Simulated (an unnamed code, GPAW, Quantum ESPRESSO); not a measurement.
## Bands by layer and vacuum level of monolayer T-MnS2

Aim: the bands that angle-resolved photoemission would see on monolayer T-MnS2, and the vacuum level.

Program: unnamed code, Quantum ESPRESSO 7.5 and GPAW 26.7.0. Level of theory: DFT, LDA, plane-wave PAW, default files, scalar-relativistic, in the first sound run; inputs show where later runs differ. Results are calculated unless marked as measured.

## 1. Starting point

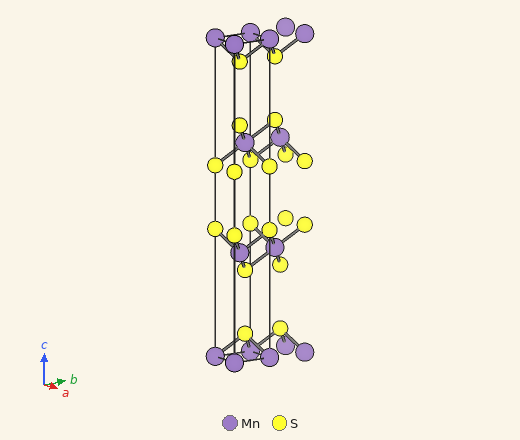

The starting structure, seen slightly off an axis (manganese light purple, sulfur yellow). 1×2×1 cells are drawn. This picture shows the conventional cell, with its axes. Bonds to atoms that aren't drawn are left out. Some periodic images of atoms are drawn too.

Coordinates:

```cif
data_structure
_symmetry_space_group_name_H-M 'R-3m:H'
_symmetry_Int_Tables_number 166
_cell_length_a 3.3622
_cell_length_b 3.3622
_cell_length_c 19.5851
_cell_angle_alpha 90.000
_cell_angle_beta 90.000
_cell_angle_gamma 120.000
_cell_volume 191.73
loop_
_atom_site_label
_atom_site_type_symbol
_atom_site_symmetry_multiplicity
_atom_site_Wyckoff_symbol
_atom_site_fract_x
_atom_site_fract_y
_atom_site_fract_z
_atom_site_occupancy
Mn1 Mn 3 a 0.00000 0.00000 0.00000 1
S1 S 6 c 0.66667 0.33333 0.73340 1
```

## 2. The crystal that the slab is cut from

The crystal itself, as given and without relaxation, is the reference for what the surface changes.

Input file input.yaml:

```yaml
crystal:
  lattice:
    - [1.6810790954, 0.9705714683, 6.5283768419]
    - [-1.6810790954, 0.9705714683, 6.5283768419]
    - [0.0, -1.9411429365, 6.5283768419]
  atoms:
    - { symbol: Mn, position: [0.0, 0.0, 0.0], spin: 4.0 }
    - { symbol: S, position: [0.4000709, 0.4000709, 0.4000709] }
    - { symbol: S, position: [0.5999291, 0.5999291, 0.5999291] }
magnetization:
  spin_polarized: true
kpoints:
  mp_grid: { grid: [14, 14, 14] }
scf:
  occupations: { method: fermi_dirac, width: 0.05 }
  n_extra_bands: 12
hamiltonian:
  xc: lda
  pseudopotentials: { kind: paw }
output:
  forces: true
  stress: true
  efg: { contact_densities: true }
  dos:
    projected: true
    de: 0.05
    e_range: [-30, 12]
    nscf_kmesh: { grid: [20, 20, 20] }
```

Started as:

```bash
$ dft run input.yaml --threads 8 --pin off --max-ram 14336MiB --backend cpu --events-out ev --progress --plain --runs-dir out
```

Numbers of over 12 decimals in the logs are rounded to 6 here.

Output:

```text
basis.fft_grid_basis auto: the FFT boxes are laid along the combinations [[1, 0, -1], [0, 1, -1], [0, 0, 1]] of the cell's own vectors, 3.362, 3.362 and 6.811 Å long. The dense box has 24×24×48 points. Along the cell's own vectors, as sized, it would have 48×48×48, 4.00 times as many. Of the 12 symmetry operations that the crystal satisfies within crystal.symmetry.tolerance (time reversal apart; of a slab, those that [...]
scf.n_extra_bands = 12 over 14 filled bands (N_el = 27.0): the run solves 26 bands
Engine: dft, aarch64-unknown-linux-gnu
Pseudopotentials: kind: paw
Pseudopotential: Mn, paw, valence charge 15, recommended cutoff 420 eV (normal), Mn.paw
Pseudopotential: S, paw, valence charge 6, recommended cutoff 420 eV (normal), S.paw
Functional definition: SPW92
  exchange = slater_x
  correlation = pw_c
Crystal: 3 atoms, lattice volume = 63.910 Å³
Basis set: ecut = 420 eV, 1251 PW (Γ), FFT grids on a1−a3, a2−a3, a3
Bands: 26, of which v1, the nominal top of the filled ones, is band 14 counted from 1 (13 counted from 0)
Symmetry: 12 space group operations
Space group: R-3m (ITA 166), of the structure as read, at distance tolerance 4.0e-5 Å
Magnetic group: BNS 166.97 (UNI 1327), of the structure as read, at distance tolerance 4.0e-5 Å
k-points: 288 of 2744
Non-local potential: Mn, projectors of the file, l = 0: 3, l = 1: 2, l = 2: 3, l = 3: 1
Non-local potential: S, projectors of the file, l = 0: 2, l = 1: 2, l = 2: 2
PAW form: soft (Blöchl's): semilocal exchange-correlation on the pseudo side does not see the compensation charge
PAW frozen core: Mn, regenerated for the run's functional, and the local potential with it (the file was generated under x = pbe(κ = 0.804, μ = 0.219515), c = pbe(β = 0.066725))
PAW frozen core: S, regenerated for the run's functional, and the local potential with it (the file was generated under x = pbe(κ = 0.804, μ = 0.219515), c = pbe(β = 0.066725))
PAW one-centre angular grid: Mn, 590 points (default); XC on 64 Gauss nodes
PAW one-centre angular grid: S, 110 points (default); XC on 64 Gauss nodes
Initial density: superposition of atomic densities (chi_scale 0.1, normalization cell, long waves kept (reshape's long-wave potential 0.10 eV rms))
Starting moments: Σ|m| = 4 μB on 1 of 3 sites
Initial wavefunctions: pseudopotential atomic-orbital guess
Functional: x = slater, c = lda
SCF iter   1: F=—  HF=-5582.250464 eV  |F-HF|=—  |Δ(HF+E_count)|=         —  Δρ=5.49e-2 (↑5.49e-2 ↓3.30e-2)  dr2=1.57e0  dr2_m=9.23e-1  M=2.999 μB ∫|m|=3.162 μB  β_m=0.30  ethr=3.10e-3  ⟨swp⟩=6.0  Hψ=75326  notcnv=0  defer=339
Mixer restart at iter 1: flushing history
preconditioner: auto → none  [insulator: Δε(μ)=0.144 eV  Ē_g=12.603 eV  σ=0.050 eV  W_gap=0.58  n_scr=16 (ndim 8)  ℏωp=20.2 eV  f_vac=0.137  D(μ)=0.12/eV (n_scr^D=0)  ε∞_Penn≈3.6]
SCF iter   2: F=—  HF=-5581.537631 eV  |F-HF|=—  |Δ(HF+E_count)|=   7.13e-1  Δρ=2.83e-2 (↑2.83e-2 ↓2.58e-2)  dr2=1.86e-1  dr2_m=3.78e-1  M=2.985 μB ∫|m|=3.168 μB  β_m=0.42  ethr=3.10e-3  ⟨swp⟩=2.5  Hψ=24927  notcnv=0  defer=2364
preconditioner: auto → Kerker (q_TF=auto, 2.363 Å⁻¹)  [metal: Δε(μ)=0.065 eV  Ē_g=12.444 eV  σ=0.050 eV  W_gap=0.29  n_scr=16 (ndim 8)  ℏωp=20.2 eV  f_vac=0.149  D(μ)=0.42/eV (n_scr^D=2)]
spin=Collinear: Kerker preconditioning applied to the charge; magnetization (m = ρ↑ − ρ↓) channel mixes plain (no charge-response kernel on spin).
SCF iter   3: F=—  HF=-5581.638816 eV  |F-HF|=—  |Δ(HF+E_count)|=   1.01e-1  Δρ=1.51e-2 (↑1.16e-2 ↓1.51e-2)  dr2=1.12e-1  dr2_m=8.62e-2  M=2.939 μB ∫|m|=3.132 μB  β_m=0.71  ethr=6.89e-4  ⟨swp⟩=3.0  Hψ=23987  notcnv=0  defer=2364
SCF iter   4: F=—  HF=-5581.701517 eV  |F-HF|=—  |Δ(HF+E_count)|=   6.27e-2  Δρ=3.67e-3 (↑2.74e-3 ↓3.67e-3)  dr2=3.36e-2  dr2_m=1.84e-4  M=2.897 μB ∫|m|=3.080 μB  β_m=0.68  ethr=4.17e-4  ⟨swp⟩=2.7  Hψ=26148  notcnv=0  defer=2352
SCF iter   5: F=—  HF=-5581.696513 eV  |F-HF|=—  |Δ(HF+E_count)|=   5.00e-3  Δρ=1.79e-3 (↑1.79e-3 ↓1.69e-3)  dr2=4.60e-3  dr2_m=1.25e-4  M=2.911 μB ∫|m|=3.077 μB  β_m=0.72  ethr=1.24e-4  ⟨swp⟩=2.6  Hψ=25986  notcnv=0  defer=2352
SCF iter   6: F=—  HF=-5581.697102 eV  |F-HF|=—  |Δ(HF+E_count)|=   5.88e-4  Δρ=6.17e-4 (↑5.62e-4 ↓6.17e-4)  dr2=1.25e-3  dr2_m=9.53e-6  M=2.915 μB ∫|m|=3.081 μB  β_m=0.86  ethr=1.70e-5  ⟨swp⟩=2.5  Hψ=25349  notcnv=0  defer=2353
SCF iter   7: F=—  HF=-5581.697202 eV  |F-HF|=—  |Δ(HF+E_count)|=   1.00e-4  Δρ=2.74e-4 (↑1.94e-4 ↓2.74e-4)  dr2=2.14e-4  dr2_m=2.55e-6  M=2.917 μB ∫|m|=3.083 μB  β_m=0.93  ethr=4.62e-6  ⟨swp⟩=1.0  Hψ=14985  notcnv=0  defer=2357
SCF iter   8: F=—  HF=-5581.697204 eV  |F-HF|=—  |Δ(HF+E_count)|=   2.29e-6  Δρ=3.31e-4 (↑2.46e-4 ↓3.31e-4)  dr2=2.19e-4  dr2_m=1.94e-6  M=2.915 μB ∫|m|=3.082 μB  β_m=0.96  ethr=7.91e-7  ⟨swp⟩=2.7  Hψ=22840  notcnv=0  defer=2355
SCF iter   9: F=—  HF=-5581.697198 eV  |F-HF|=—  |Δ(HF+E_count)|=   6.06e-6  Δρ=5.09e-5 (↑5.09e-5 ↓3.77e-5)  dr2=6.17e-6  dr2_m=5.52e-8  M=2.917 μB ∫|m|=3.083 μB  β_m=0.97  ethr=7.91e-7  ⟨swp⟩=1.2  Hψ=15961  notcnv=0  defer=2348
SCF iter  10: F=—  HF=-5581.697201 eV  |F-HF|=—  |Δ(HF+E_count)|=   2.74e-6  Δρ=1.88e-5 (↑1.88e-5 ↓1.37e-5)  dr2=1.05e-6  dr2_m=7.59e-9  M=2.917 μB ∫|m|=3.083 μB  β_m=0.99  ethr=2.28e-8  ⟨swp⟩=2.3  Hψ=21106  notcnv=0  defer=2348
SCF iter  11: F=—  HF=-5581.697201 eV  |F-HF|=—  |Δ(HF+E_count)|=   4.44e-7  Δρ=6.75e-6 (↑6.75e-6 ↓3.85e-6)  dr2=7.38e-8  dr2_m=1.54e-9  M=2.917 μB ∫|m|=3.082 μB  β_m=0.99  ethr=3.88e-9  ⟨swp⟩=2.2  Hψ=18838  notcnv=0  defer=2348
SCF iter  12: F=-5581.697201 eV  HF=-5581.697201 eV  |F-HF|=5.57e-8  |Δ(HF+E_count)|=   2.20e-8  Δρ=5.36e-6 (↑3.20e-6 ↓5.36e-6)  dr2=6.12e-8  dr2_m=8.97e-10  M=2.917 μB ∫|m|=3.082 μB  ethr=2.73e-10  ⟨swp⟩=9.3  Hψ=73474  notcnv=0
SCF 1 converged in 12 iterations: F = -5581.697201 eV  dr2 = 6.12e-8
  greatest PAW one-centre occupation: 1.001 electrons in one spin orbital (limit 2), on the Mn atom at site 0 (counted from 0), in its partial waves of l = 1
NSCF: frozen V_eff on 781 k-points
SCF converged after 12 iterations
Magnetization: 2.9166 μB (14.9583 up, 12.0417 down)
Absolute magnetization: 3.0825 μB (∫|ρ↑−ρ↓|, with the PAW one-centre terms)
Spin contamination: 0.0992 ħ² per cell (⟨S²⟩ above its minimum at these occupations)
Per-site moments (μB) at R_I (Å): [(2.695822, 0.965325), (-0.011823, 0.965325), (-0.011823, 0.965325)]
Free energy (F): -5581.697201 eV
Harris-Foulkes:  -5581.697201 eV  (|F-HF|=5.57e-8)
Internal energy: -5581.688647 eV  (E = F + TS)
E sigma→0 (E₀):  -5581.692924 eV
Entropy (-TS):   -0.008554 eV (-2.851 meV/atom)
Fermi energy:    5.642163 eV
--- Per-component energies (eV) ---
  E_band       = -387.850424
  E_kinetic    = 514.906443
  E_local      = -4059.352016  (includes V_loc(G=0)·N_el)
  E_nonlocal   = 304.422081
  E_hartree    = 1739.125960
  E_xc         = -304.054076
  E_vxc        = -318.991802  (∫ρ·V_xc dr)
  E_paw        = -2378.701486  (= ΣΔE_a)
  E_vpaw       = -307.105492  (= ΣTr[D̂ρ^β])
  E_aug_tail   = -0.000007  (compensation charges beyond the density's cutoff)
  E_ewald      = -1398.725894
  E_core_change = 0.690348  (= ΣΔE_core)
  E_smearing   = -0.008554  (= −TS)
  E_closure    = -0.000000  (closes the sum)
  Σ components = -5581.697201   (vs F -5581.697201, Δ=0.00e0)
--- Forces (eV/Å), atoms counted from 1 ---
  atom   1  Mn     0.00000000     0.00000000     0.00000000
  atom   2  S      0.00000000    -0.00000000    -0.55601782
  atom   3  S      0.00000000     0.00000000     0.55601782
  max |Σ_I F_I| component: 6.57e-32 eV/Å
--- Stress (GPa, compression-positive) ---
       -7.618788       0.000000       0.000000
        0.000000      -7.618788       0.000000
        0.000000       0.000000      -4.617066
  P = ⅓ Tr σ = -6.6182 GPa (-66.182 kbar)
--- PAW observables at the nuclei: V_zz in 10²¹ V/m², potentials from the cell's mean, atoms counted from 1 ---
  atom   1  Mn V_zz =    -0.292042   η = 0.0000   by run symmetry: allowed
            electrostatic potential = -3024.223560 V   contact ρ = 87281.143637 e/Å³   contact ρ_s (e/Å³): all electrons -0.301601, valence +5.835921
  atom   2  S  V_zz =    -3.546405   η = 0.0000   by run symmetry: allowed
            electrostatic potential = -1631.539704 V   contact ρ = 19608.025805 e/Å³   contact ρ_s (e/Å³): all electrons +0.468366, valence +0.443587
  atom   3  S  V_zz =    -3.546405   η = 0.0000   by run symmetry: allowed
            electrostatic potential = -1631.539704 V   contact ρ = 19608.025805 e/Å³   contact ρ_s (e/Å³): all electrons +0.468366, valence +0.443587
--- Band table (eV; the first three rows and the last of 576) ---
  k-point 0 ↑: bands = [... 10 lower, 3.2019, 4.0728, 5.0192, 5.6720, 5.6720, 7.8068, 7.8068, 11.2872, ... 8 higher]
  k-point 1 ↑: bands = [... 10 lower, 3.1570, 4.0195, 5.1015, 5.4707, 5.6507, 7.5186, 7.7443, 11.4811, ... 8 higher]
  k-point 2 ↑: bands = [... 10 lower, 3.0499, 3.8648, 5.0329, 5.3065, 5.5566, 6.9443, 7.6100, 11.8757, ... 8 higher]
  k-point 287 ↓: bands = [... 10 lower, 5.6774, 5.6774, 5.7644, 5.7644, 6.6414, 8.7995, 8.7995, 11.7648, ... 8 higher]
```

Elapsed: 32 s, on 8 threads of Arm Neoverse N1, shared host; peak memory 1.3 GiB; 4 min of CPU time.

Reading the cycles: dr2 is the Hartree energy of the density residual (eV), the measure of convergence; HF is the Harris–Foulkes estimate of the energy, which meets the free energy F at convergence.

This step gave:

* free energy: -5581.6972 eV
* energy at zero smearing: -5581.6929 eV
* smearing term TS: 0.008554 eV
* Fermi energy: 5.642 eV
* magnetization: 2.917 μB
* absolute magnetization: 3.082 μB
* site moments: 2.696, -0.01182, -0.01182 μB
* symmetry operations: 12
* pressure: -6.618 GPa
* zero of energy: Fermi level
* share of occupied states in no projected shell: 0.0101 of the occupied states in the window
* DOS at the Fermi level: 1.033 states/eV/cell

Maxima picked by a test of local sharpness, so broad peaks and shoulders can be missing; peaks within 0.45 eV of a curve's cut are left out. Valence peaks, by row:

```tsv
photon energy (eV)	binding energy (eV)	height (% of the maximum within 13 eV)	main shell	its share (%)
21.2	3.9	84.66	S 3p	56.31
21.2	2.85	98.7	S 3p	53.75
21.2	1.85	100	S 3p	50.3
40.8	12.1	15.97	S 3s	65.4
40.8	3.85	76.12	Mn 3d	89.15
40.8	2.85	92.1	Mn 3d	90.14
40.8	1.9	100	Mn 3d	91.34
1487	12.15	100	S 3s	96.35
1487	3.95	57.68	S 3p	49.82
1487	2.85	64.36	S 3p	48.97
1487	1.9	66.32	Mn 3d	46.37
5415	12.15	100	S 3s	97.9
5415	4.35	20.38	S 3p	49.54
5415	2.9	18.83	S 3p	53.45
5415	1.9	19.84	S 3p	47.28
9252	12.15	100	S 3s	97.88
9252	4.4	15.47	S 3s	40.7
9252	2.9	12.84	S 3p	47.62
9252	1.9	13.95	S 3p	40.86
```

Recipe: projected DOS times atomic cross section and asymmetry factor (linear light, 54.7° from the polarisation), occupied states only, Fermi edge at 300 K, a Lorentzian width of 0.2 eV growing by 0.08 eV per eV of binding energy, and a resolution of 0.3 eV. Curves are cut 10 eV under the photon energy, above any shell that the free atom's threshold puts out of reach, or at the lower edge of the window: 11 eV at 21.2 eV, 15.7 eV at 40.8 eV, 15.7 eV at 1486.7 eV, 15.7 eV at 5414.7 eV and 15.7 eV at 9251.7 eV. Matrix elements of the solid and inelastic losses aren't modelled, nor non-dipole terms, which matter above 3 keV.

Share of each shell in the spectrum's area (%), by photon energy:

```tsv
shell	21.2 eV	40.8 eV	1486.7 eV	5414.7 eV	9251.7 eV
Mn 4s	0.1	0.3	2.1	4.8	5.9
Mn 3d	40.0	82.2	20.9	4.4	2.0
S 3s	0.0	6.8	47.1	75.8	82.1
S 3p	59.8	10.7	29.7	14.9	9.8
```

Cross sections used, in Mb an electron:

```tsv
shell	21.2 eV	40.8 eV	1486.7 eV	5414.7 eV	9251.7 eV
Mn 4s	0.060	0.059	3.0e-4	1.8e-5	4.9e-6
Mn 3d	1.2	1.7	2.8e-4	1.6e-6	1.6e-7
S 3s	-	0.21	9.8e-4	4.3e-5	1.0e-5
S 3p	1.1	0.14	2.5e-4	3.5e-6	5.0e-7
```

This run is spin-polarised, with a net moment of 2.92 μB a cell. At the Fermi level the DOS is 1.03 states/eV a cell, and on the broadened curves S 3p holds 52 % of the total there.

(Part 1 of 8 ends here.)

[Logs are printed without paths, hosts, clocks, repeated set-up lines and the standing remarks that a program may print on its own settings, such as how far it seeks lower states.]

[Hosts, paths, dates, database ids (printed as entryN), source tags and the programs' standing remarks are cut or masked in the printed files.]

[Maps of the electrostatic potential energy from the unnamed code leave out the sawtooth potential of an applied field or a dipole correction, so their vacuum need not be flat; work functions include it.]
